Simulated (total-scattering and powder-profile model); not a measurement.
# Distances between atoms in Ba₂FeMoO₆: the function G(r)

Ba₂FeMoO₆, cubic, space group Fm3̄m (No. 225), with a = 8.069 Å. G(r) = 4πr(ρ(r) − ρ₀) was simulated for X-rays from the atoms' positions and thermal motion, cut at Q = 18 Å⁻¹ as a measurement would be.

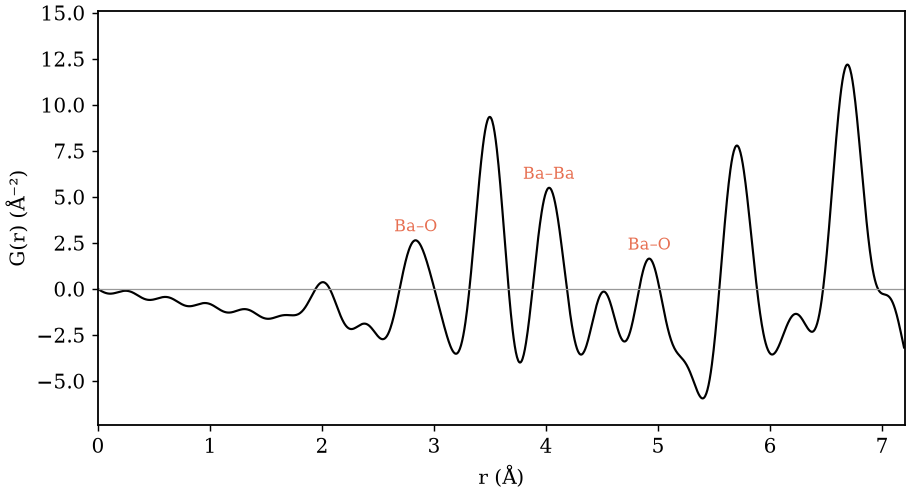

The first peak, at 2.01 Å, comes from Mo–O pairs: in the structure Mo has six O neighbours at 1.96 Å. Fe–O pairs at 2.07 Å lie under the same peak or beside it. Next come O–O pairs at 2.78 Å and Ba–O pairs at 2.85 Å. Below the first distance there are no pairs, so G(r) falls along −4πρ₀r, here with ρ₀ = 0.076 atoms/Å³; the ripples on that line and between the peaks come from the cut at Q = 18 Å⁻¹. With X-rays a pair counts by the product of its electrons: Ba–Ba weighs 49 times as much as O–O.

| pair | distance (Å) | neighbours per first atom |
| --- | --- | --- |
| Mo–O | 1.96 | 6 |
| Fe–O | 2.07 | 6 |
| O–O | 2.78 | 4 |
| Ba–O | 2.85 | 12 |
| O–O | 2.93 | 4 |
| Ba–Fe | 3.49 | 4 |
| Ba–Mo | 3.49 | 4 |
